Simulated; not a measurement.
Run report: CsEuCl3, single-point calculation

System: CsEuCl3 (5 atoms in the cell).
Method: DFT PBE, scalar-relativistic, plane waves, PAW, spin-polarised.

The structure derives from an entry of the Crystallography Open Database. Figures and captions count atoms from 1; the log counts them from 0 in places.

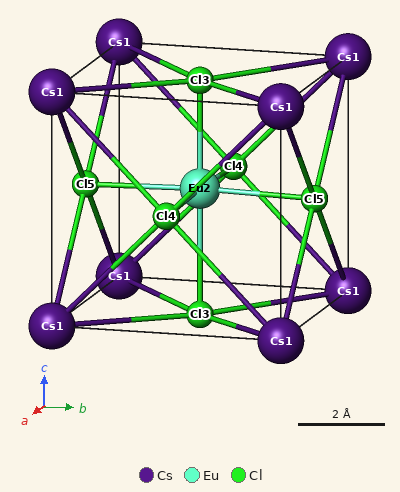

*The structure (ball-and-stick view of the cell of the calculation, seen slightly off an axis; atoms are numbered from 1 in the order of the input). An atom can appear more than once, as a periodic image.*

Input
```yaml
crystal:
  lattice:
    - [5.60656539, 0.0, 0.0]
    - [0.0, 5.60656539, 0.0]
    - [0.0, 0.0, 5.63766839]
  atoms:
    - { symbol: Cs, position: [0.0, 0.0, 0.0] }
    - { symbol: Eu, position: [0.5, 0.5, 0.512], spin: 7.0 }
    - { symbol: Cl, position: [0.5, 0.5, 0.974] }
    - { symbol: Cl, position: [0.0, 0.5, 0.5] }
    - { symbol: Cl, position: [0.5, 0.0, 0.5] }
basis:
  ecutwfc: 420
kpoints:
  mp_grid: { grid: [4, 4, 4] }
hamiltonian:
  xc: pbe
scf:
  occupations: { method: gaussian, width: 0.1 }
  lower_state_search: "off"
output:
  forces: true
  stress: true
  eigenvalues: true
  populations: true
  hubbard: { sites: [{ species: Eu, l: f }] }
magnetization:
  spin_polarized: true
```

Run on 8 threads of Intel Xeon (Sapphire Rapids), 64 GiB of memory available, shared host.

Command:
```bash
dft run input.yaml --threads 8 --pin off --max-ram 14336MiB --backend cpu --events-out ev --progress --plain --runs-dir out
```

Output
```
Eu: projections on atomic orbitals take those of the free atom [Kr 4d10] 4f7 5s2 5p6 5d0 6s2, of charge +0.00 (hamiltonian.pseudopotentials.projection_atoms); the dataset's partial waves leave at most 1.0e-3 of an orbital's norm unspanned inside its sphere
Engine: dft, x86_64-unknown-linux-gnu
Pseudopotentials: kind: paw
Pseudopotential: Cs, paw, valence charge 9, recommended cutoff 420 eV (normal), Cs.paw
Pseudopotential: Eu, paw, valence charge 17, recommended cutoff 420 eV (normal), Eu.paw
Pseudopotential: Cl, paw, valence charge 7, recommended cutoff 420 eV (normal), Cl.paw
Functional definition: PBE
  parameter kappa = 0.804
  parameter beta = 0.06672455060314922
  exchange = pbe_x(kappa = kappa, mu = beta*pi^2/3)
  correlation = pbe_c(beta = beta)
Crystal: 5 atoms, lattice volume = 177.212 Å³
Basis set: ecut = 420 eV, 3423 PW (Γ), exchange–correlation on 80×80×80 points (8 copies of the dense FFT grid, shifted against one another)
Bands: 33, of which v1, the nominal top of the filled ones, is band 24 counted from 1 (23 counted from 0)
Symmetry: 8 space group operations
Space group: P4mm (ITA 99), of the structure as read, at distance tolerance 5.6e-5 Å
Magnetic group: BNS 99.163 (UNI 823), of the structure as read, at distance tolerance 5.6e-5 Å
k-points: 18 of 64 (time reversal used)
Non-local potential: Cs, projectors of the file, l = 0: 3, l = 1: 2, l = 2: 2, l = 3: 2
Non-local potential: Eu, projectors of the file, l = 0: 3, l = 1: 2, l = 2: 2, l = 3: 3
Non-local potential: Cl, projectors of the file, l = 0: 2, l = 1: 2, l = 2: 2
PAW form: soft (Blöchl's): semilocal exchange-correlation on the pseudo side does not see the compensation charge
PAW one-centre angular grid: Cs, 194 points (default); XC on 64 Gauss nodes
PAW one-centre angular grid: Eu, 590 points (default); XC on 64 Gauss nodes
PAW one-centre angular grid: Cl, 110 points (default); XC on 64 Gauss nodes
Initial density: superposition of atomic densities (chi_scale 0.1, normalization cell, long waves kept (reshape's long-wave potential 0.01 eV rms))
Starting moments: Σ|m| = 7 μB on 1 of 5 sites
Initial wavefunctions: pseudopotential atomic-orbital guess
Functional: x = pbe(κ = 0.804, μ = 0.2195149727645171), c = pbe(β = 0.06672455060314922)
SCF iter   1: F=—  HF=-17686.137482 eV  |F-HF|=—  |Δ(HF+E_count)|=         —  Δρ=1.59e-1 (↑1.59e-1 ↓1.14e-1)  dr2=5.62e0  dr2_m=2.99e1  M=7.000 μB ∫|m|=7.263 μB  β_m=1.00  ethr=3.10e-3  ⟨swp⟩=9.0  Hψ=5586  notcnv=0
preconditioner: auto → Resta (q_TF=auto, 2.187 Å⁻¹)  ε∞=4.3  [insulator: Δε(μ)=2.713 eV  Ē_g=9.726 eV  σ=0.100 eV  W_gap=1.00  n_scr=26 (ndim 8)  ℏωp=17.6 eV  f_vac=0.010  D(μ)=0.00/eV (n_scr^D=0)  ε∞_Penn≈4.3]
spin=Collinear: Resta preconditioning applied to the charge; magnetization (m = ρ↑ − ρ↓) channel mixes plain (no charge-response kernel on spin).
SCF iter   2: F=—  HF=-17679.239341 eV  |F-HF|=—  |Δ(HF+E_count)|=    6.90e0  Δρ=2.83e-2 (↑2.83e-2 ↓1.42e-2)  dr2=1.55e0  dr2_m=5.92e-1  M=7.000 μB ∫|m|=7.129 μB  β_m=1.00  ethr=3.10e-3  ⟨swp⟩=3.7  Hψ=3396  notcnv=0  defer=64
SCF iter   3: F=—  HF=-17681.616985 eV  |F-HF|=—  |Δ(HF+E_count)|=    2.38e0  Δρ=5.64e-3 (↑5.64e-3 ↓4.39e-3)  dr2=3.79e-1  dr2_m=5.30e-3  M=7.000 μB ∫|m|=7.086 μB  β_m=1.00  ethr=3.10e-3  ⟨swp⟩=4.2  Hψ=3259  notcnv=0  defer=95
SCF iter   4: F=—  HF=-17683.948067 eV  |F-HF|=—  |Δ(HF+E_count)|=    2.33e0  Δρ=2.62e-3 (↑2.42e-3 ↓2.62e-3)  dr2=4.74e-2  dr2_m=2.35e-3  M=7.000 μB ∫|m|=7.079 μB  β_m=0.30  ethr=8.07e-4  ⟨swp⟩=3.3  Hψ=2779  notcnv=0  defer=100
SCF iter   5: F=—  HF=-17685.469919 eV  |F-HF|=—  |Δ(HF+E_count)|=    1.52e0  Δρ=2.68e-3 (↑2.40e-3 ↓2.68e-3)  dr2=1.13e-2  dr2_m=7.87e-3  M=7.000 μB ∫|m|=7.073 μB  β_m=0.30  ethr=1.01e-4  ⟨swp⟩=2.4  Hψ=2398  notcnv=0  defer=121
SCF iter   6: F=—  HF=-17686.174458 eV  |F-HF|=—  |Δ(HF+E_count)|=   7.05e-1  Δρ=2.65e-3 (↑2.21e-3 ↓2.65e-3)  dr2=2.25e-3  dr2_m=9.13e-3  M=7.000 μB ∫|m|=7.071 μB  β_m=0.30  ethr=2.41e-5  ⟨swp⟩=2.5  Hψ=1959  notcnv=0  defer=121
SCF iter   7: F=—  HF=-17686.546989 eV  |F-HF|=—  |Δ(HF+E_count)|=   3.73e-1  Δρ=2.23e-3 (↑2.23e-3 ↓2.23e-3)  dr2=1.02e-4  dr2_m=8.02e-3  M=7.000 μB ∫|m|=7.070 μB  β_m=0.30  ethr=4.78e-6  ⟨swp⟩=2.5  Hψ=2379  notcnv=0  defer=121
SCF iter   8: F=—  HF=-17686.711584 eV  |F-HF|=—  |Δ(HF+E_count)|=   1.65e-1  Δρ=1.95e-3 (↑1.53e-3 ↓1.95e-3)  dr2=3.61e-4  dr2_m=4.86e-3  M=7.000 μB ∫|m|=7.069 μB  β_m=0.30  ethr=2.17e-7  ⟨swp⟩=3.1  Hψ=2756  notcnv=0  defer=121
SCF iter   9: F=—  HF=-17686.790487 eV  |F-HF|=—  |Δ(HF+E_count)|=   7.89e-2  Δρ=2.31e-3 (↑2.31e-3 ↓1.35e-3)  dr2=1.75e-3  dr2_m=5.32e-3  M=7.000 μB ∫|m|=7.068 μB  β_m=0.30  ethr=2.17e-7  ⟨swp⟩=3.3  Hψ=2996  notcnv=0  defer=121
SCF iter  10: F=—  HF=-17686.828634 eV  |F-HF|=—  |Δ(HF+E_count)|=   3.81e-2  Δρ=1.16e-3 (↑1.16e-3 ↓1.15e-3)  dr2=9.05e-7  dr2_m=2.17e-3  M=7.000 μB ∫|m|=7.069 μB  β_m=0.30  ethr=2.17e-7  ⟨swp⟩=3.0  Hψ=2507  notcnv=0  defer=121
SCF iter  11: F=—  HF=-17686.848398 eV  |F-HF|=—  |Δ(HF+E_count)|=   1.98e-2  Δρ=9.34e-4 (↑8.60e-4 ↓9.34e-4)  dr2=1.62e-5  dr2_m=1.31e-3  M=7.000 μB ∫|m|=7.069 μB  β_m=0.30  ethr=1.93e-9  ⟨swp⟩=3.4  Hψ=3074  notcnv=0  defer=118
Mixer restart at iter 11: flushing history
spin-set hold released at iteration 11 (site moments contracting): the magnetisation degrees of freedom join the quasi-Newton model from the next iteration; the mixer history was flushed
SCF iter  12: F=—  HF=-17686.858360 eV  |F-HF|=—  |Δ(HF+E_count)|=   9.96e-3  Δρ=7.43e-4 (↑7.07e-4 ↓7.43e-4)  dr2=3.95e-6  dr2_m=8.54e-4  M=7.000 μB ∫|m|=7.069 μB  β_m=0.64  ethr=1.93e-9  ⟨swp⟩=3.4  Hψ=2694  notcnv=0  defer=118
SCF iter  13: F=—  HF=-17686.868689 eV  |F-HF|=—  |Δ(HF+E_count)|=   1.03e-2  Δρ=1.44e-4 (↑1.44e-4 ↓1.36e-4)  dr2=1.32e-7  dr2_m=3.17e-5  M=7.000 μB ∫|m|=7.068 μB  β_m=0.82  ethr=1.93e-9  ⟨swp⟩=4.2  Hψ=3283  notcnv=0  defer=118
SCF iter  14: F=—  HF=-17686.868675 eV  |F-HF|=—  |Δ(HF+E_count)|=   1.41e-5  Δρ=6.91e-5 (↑6.91e-5 ↓1.22e-5)  dr2=5.21e-6  dr2_m=2.59e-6  M=7.000 μB ∫|m|=7.069 μB  β_m=0.81  ethr=2.81e-10  ⟨swp⟩=3.8  Hψ=2852  notcnv=0  defer=118
SCF iter  15: F=—  HF=-17686.868676 eV  |F-HF|=—  |Δ(HF+E_count)|=   1.66e-6  Δρ=6.62e-5 (↑6.62e-5 ↓1.23e-5)  dr2=8.31e-6  dr2_m=1.36e-6  M=7.000 μB ∫|m|=7.069 μB  β_m=0.81  ethr=2.81e-10  ⟨swp⟩=3.7  Hψ=2960  notcnv=0  defer=118
SCF iter  16: F=-17686.868673 eV  HF=-17686.868673 eV  |F-HF|=1.32e-9  |Δ(HF+E_count)|=   3.52e-6  Δρ=1.11e-6 (↑5.56e-7 ↓1.11e-6)  dr2=2.12e-9  dr2_m=7.36e-10  M=7.000 μB ∫|m|=7.069 μB  ethr=2.13e-10  ⟨swp⟩=14.4  Hψ=8502  notcnv=0
SCF 1 converged in 16 iterations: F = -17686.868673 eV  dr2 = 2.12e-9
  greatest PAW one-centre occupation: 1.000 electrons in one spin orbital (limit 2), on the Eu atom at site 1 (counted from 0), in its partial waves of l = 0
```

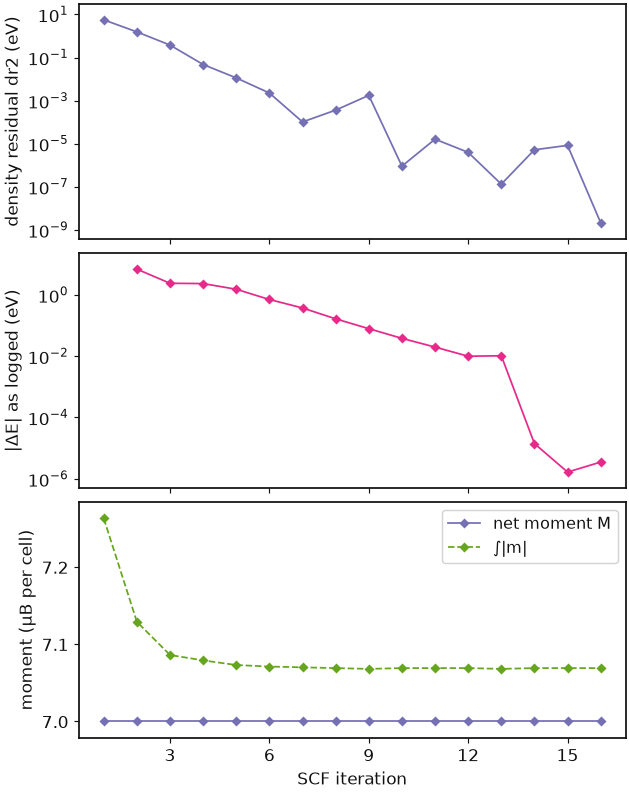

*Convergence of the self-consistent field: density residual dr2, size of the energy change and magnetic moment against the SCF iteration.*

The residual falls unevenly and jumps up by a factor of two or more 4 times on the way down. The net moment stays at 7.0 μB per cell.

```
SCF converged after 16 iterations
Magnetization: 7.0000 μB (27.0000 up, 20.0000 down)
Absolute magnetization: 7.0686 μB (∫|ρ↑−ρ↓|, with the PAW one-centre terms)
Spin contamination: 0.0063 ħ² per cell (⟨S²⟩ above its minimum at these occupations)
Per-site moments (μB) at R_I (Å): [(0.0031790677128063246, 1.636449069705824), (6.7423601744659045, 1.0743986534242498), (-0.009748255592479518, 1.0743986534242498), (-0.008129269489059763, 1.15669079794226), (-0.00812926948905873, 1.15669079794226)]
Free energy (F): -17686.868673 eV
Harris-Foulkes:  -17686.868673 eV  (|F-HF|=1.32e-9)
Internal energy: -17686.868673 eV  (E = F + TS)
E sigma→0 (E₀):  -17686.868673 eV
Entropy (-TS):   -0.000000 eV (-0.000 meV/atom)
Fermi energy:    6.921727 eV
--- Per-component energies (eV) ---
  E_band       = -194.438535
  E_kinetic    = 978.998857
  E_local      = -3914.642958  (includes V_loc(G=0)·N_el)
  E_nonlocal   = 595.409691
  E_hartree    = 1540.961882
  E_xc         = -674.561016
  E_vxc        = -697.435387  (∫ρ·V_xc dr)
  E_paw        = -13436.364629  (= ΣΔE_a)
  E_vpaw       = -238.693660  (= ΣTr[D̂ρ^β])
  E_aug_tail   = 0.000267  (compensation charges beyond the density's cutoff)
  E_ewald      = -2776.670766
  E_smearing   = -0.000000  (= −TS)
  E_closure    = 0.000000  (closes the sum)
  Σ components = -17686.868673   (vs F -17686.868673, Δ=0.00e0)
--- Forces (eV/Å), atoms counted from 1 ---
  atom   1  Cs    -0.00000000    -0.00000000    -0.00227065
  atom   2  Eu    -0.00000000    -0.00000000    -1.04015507
  atom   3  Cl     0.00000000    -0.00000000     1.21098964
  atom   4  Cl    -0.00000000     0.00000000    -0.08428388
  atom   5  Cl    -0.00000000     0.00000000    -0.08428388
  max |Σ_I F_I| component: 3.84e-6 eV/Å
--- Stress (GPa, compression-positive) ---
        0.841485       0.000000       0.000000
        0.000000       0.841485       0.000000
        0.000000       0.000000       1.807876
  P = ⅓ Tr σ = 1.1636 GPa (11.636 kbar)
--- Band table (eV; the first three rows and the last of 36) ---
  k-point 0 ↑: bands = ["-35.0183", "-17.0835", "-14.0774", "-13.9825", "-13.9825", "-10.4770", "-10.2730", "-10.2579", "-3.8850", "-3.8850", "-3.8829", "1.0918", "1.0918", "1.1008", "1.6208", "1.6208", "1.6602", "1.8140", "1.8384", "1.8384", "6.4595", "6.5109", "6.5109", "6.5109", "6.5965", "6.6071", "6.6071", "7.2079", "7.5468", "7.5823", "7.5823", "8.5206", "8.5433"]
  k-point 1 ↑: bands = ["-35.0182", "-17.0826", "-14.1415", "-13.9820", "-13.9820", "-10.4367", "-10.2719", "-10.1393", "-3.8781", "-3.8781", "-3.8775", "0.7736", "1.1167", "1.1167", "1.4794", "1.5177", "1.5177", "1.6034", "1.7999", "1.7999", "6.4548", "6.4718", "6.4718", "6.5104", "6.5225", "6.5886", "6.5886", "7.6531", "7.8196", "8.1383", "8.1383", "8.9073", "8.9190"]
  k-point 2 ↑: bands = ["-35.0181", "-17.0816", "-14.2019", "-13.9815", "-13.9815", "-10.4234", "-10.2708", "-9.9930", "-3.8719", "-3.8712", "-3.8712", "0.3816", "1.1631", "1.1631", "1.2855", "1.3921", "1.3921", "1.5488", "1.7676", "1.7676", "6.4442", "6.4442", "6.4506", "6.4848", "6.5100", "6.5831", "6.5831", "7.7773", "8.7862", "8.8741", "8.8741", "8.9493", "9.4297"]
  k-point 17 ↓: bands = ["-31.9035", "-17.0768", "-12.2772", "-12.1555", "-12.1555", "-9.6227", "-9.6227", "-9.5963", "-3.9461", "-3.9461", "-3.9398", "0.0548", "0.7194", "0.7307", "0.9133", "0.9133", "0.9381", "2.0783", "2.0783", "2.1149", "8.8921", "8.9159", "8.9159", "9.2357", "10.8529", "10.8529", "10.8597", "10.9207", "10.9207", "10.9327", "11.0150", "11.0313", "11.1279"]
--- Löwdin populations: 5 sites ---
  site symbol       q [e]    m [muB]
     0     Cs      8.1473     0.0030
     1     Eu     16.6703     7.0024
     2     Cl      7.3488    -0.0106
     3     Cl      7.3653    -0.0102
     4     Cl      7.3653    -0.0102
  spilling = 0.002192 (of n_electrons = 47.000000)
--- Occupation matrices: 1 shell (Löwdin-built; ε = 2.00e-2, provisional) ---
  Eu1 f_4F: site group C4v (4mm)
  Eu1 f_4F up     Tr n = 6.9616  λ = 0.990 0.992 0.992 0.996 0.996 0.997 0.998  [7× z3 0.14 (T1u 0.43) E(0.57)]
  Eu1 f_4F dn     Tr n = 0.0406  λ = 0.000 0.004 0.004 0.004 0.010 0.010 0.010  [7× z3 0.14 (T1u 0.43) E(0.57)]
  Tr n, λ and their labels are of the run-group-symmetrised matrices; stabiliser: 8 of 16 elements of G0×{1,Θ} (closed), max defect 4.1e-15 at τ = 4.2e-3
```

File populations.tsv
```
# site	symbol	l	j	q_up	q_dn
# orbitals = lowdin
# n_electrons = 47.000000
# spilling = 0.002192
# projection_atom_Eu: [Kr 4d10] 4f7 5s2 5p6 5d0 6s2
0	Cs	0_5S	-	0.986451	0.986216
0	Cs	0_6S	-	0.103330	0.100889
0	Cs	1_5P	-	2.985387	2.985058
1	Eu	0_5S	-	0.988776	0.990615
1	Eu	0_6S	-	0.189814	0.176883
1	Eu	1_5P	-	2.993201	2.989733
1	Eu	2_5D	-	0.702978	0.636131
1	Eu	3_4F	-	6.961583	0.040552
2	Cl	0_3S	-	0.912584	0.912152
2	Cl	1_3P	-	2.756554	2.767559
3	Cl	0_3S	-	0.913957	0.913561
3	Cl	1_3P	-	2.763586	2.774158
4	Cl	0_3S	-	0.913957	0.913561
4	Cl	1_3P	-	2.763586	2.774158
```

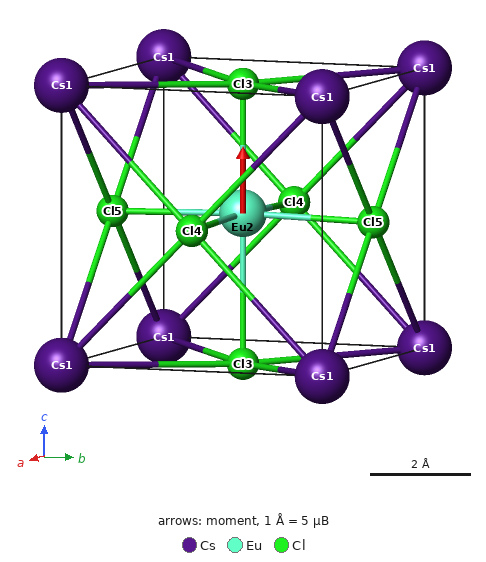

*Magnetic moments of the sites as red arrows (ball-and-stick view of the cell of the calculation, seen slightly off an axis; atoms are numbered from 1 in the order of the input); small moments hardly show. The run is collinear, so the axis drawn is arbitrary.*

Site moments: Eu2 (6.74 μB). They are counted near the atoms and needn't add up to the moment of the cell.

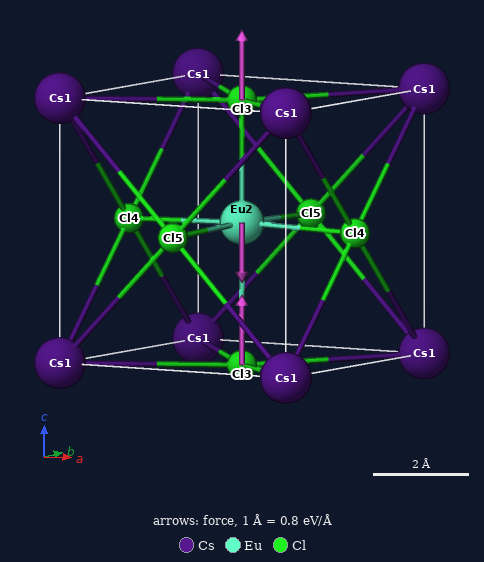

*Forces on the atoms as pink arrows (ball-and-stick view of the cell of the calculation, seen at an oblique angle; atoms are numbered from 1 in the order of the input); the smallest are left out.*

The largest act on Cl3 (1.21 eV/Å); Eu2 (1.04 eV/Å). The geometry is not a stationary point of this energy.

Results in brief

| quantity | value |
| --- | --- |
| outcome | converged |
| space group (tolerance 0.01 Å) | P4mm (99) |
| electrons treated | 47 |
| free energy | −17686.8687 eV |
| Fermi energy | 6.922 eV |
| gap on the k-point mesh | 0.60 eV |
| net moment of the cell | 7.00 μB |
| integrated absolute moment | 7.07 μB |
| pressure | 1.16 GPa |
| largest force (length of the vector) | 1.211 eV/Å |
| wall time | 6 s (CPU time 39 s) |
| peak memory | 0.76 GiB |

Notes

The electronic state found may not be the lowest one. Semilocal DFT without U tends to delocalise the f electrons of such compounds and to underestimate the gap.
